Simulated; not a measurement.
# Ga₄₁Mo₈: crystal structure

Ga₄₁Mo₈ (space group R3̄, No. 148), a = 13.944 Å and c = 14.884 Å. This is the relaxed structure, by PBEsol.

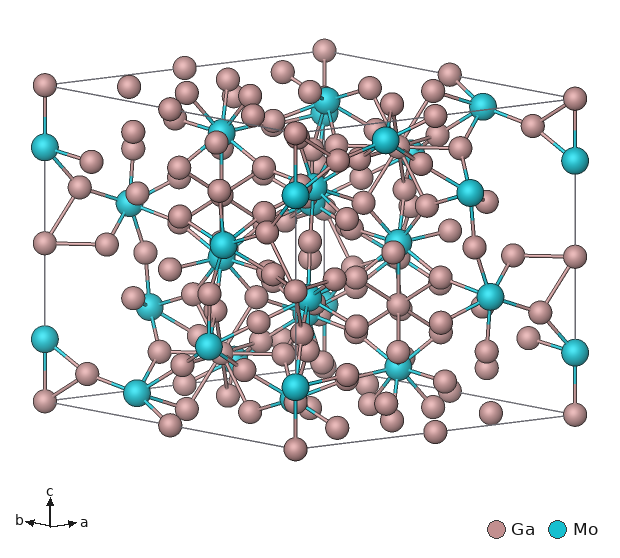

Thin lines mark the conventional cell.

Of the 24 Mo atoms in the cell, 6 have nine Ga neighbours, 2.59–2.65 Å away. The other 18 have ten Ga neighbours, 2.51–2.66 Å away.

The conventional cell holds 3 formula units in 2506.2 Å³, which makes a density of 7.21 g/cm³.

Measured cost: 42 min on 4 threads of Arm Neoverse N1, shared host (cell relaxation, PBEsol, Ga41Mo8, 49 atoms, k-mesh 4×4×4, cutoff 420 eV).
